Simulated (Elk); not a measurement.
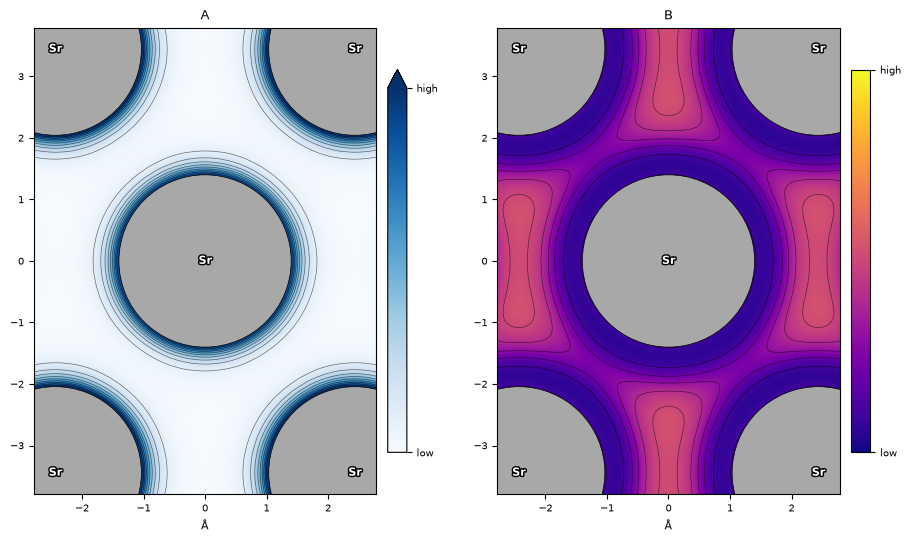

Sr: 2 fields on the (011̄) plane of the conventional cell, with unlabelled colour scales. Grey discs cover the atomic cores.

Space group Im-3m.

All numbers below come from Elk Kohn-Sham DFT of a periodic cell, PBE, APW+lo with extra local orbitals (Elk 11.2.3 (patched build)).

### Which field does each panel show? The fields are: electron density and electron localisation function.

Panel A: electron density. Panel B: electron localisation function. From the grid: Sr–Sr (4.22 Å): the density is about 0.04 e/Å³ at the midpoint; the ELF is about 0.25 at the midpoint: no localised pair shows between them.

The PBE single point behind this took 6.9 s of wall time on 4 threads of Intel Xeon 6975P-C (Granite Rapids). The command was `OMP_NUM_THREADS=4 elk`. The host was shared with other jobs.
